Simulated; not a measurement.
# Phonons of Sc, coloured by their Grüneisen parameters

Sc (space group P6₃/mmc, No. 194); a = 3.278 Å and c = 5.080 Å. Phonons computed with PBEsol by linear response on a 3 × 3 × 2 mesh of wavevectors (a plane-wave cutoff of 420 eV and 15 × 15 × 8 k-points).

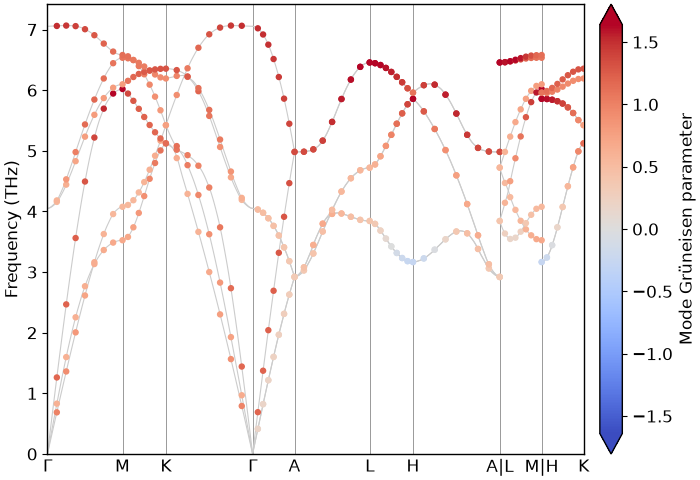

The Grüneisen parameter of a mode, −d ln ω / d ln V, tells how its frequency responds to a change of volume; here it comes from phonons at 98.5 and 101.5 % of the volume. The cell was scaled evenly in all directions, which real crystals of this symmetry needn't do. Apart from Γ itself it runs on this path from −0.26 (at H, 3.17 THz) to 1.68 (between L and M, about 12 % of the way from L, 6.46 THz).

Cost of the run (DFPT phonons, PBEsol, Sc, 2 atoms, k-mesh 15×15×8, cutoff 420 eV, q-mesh 3×3×2): 60 s of wall time on 8 threads of Arm Neoverse V1, shared host.
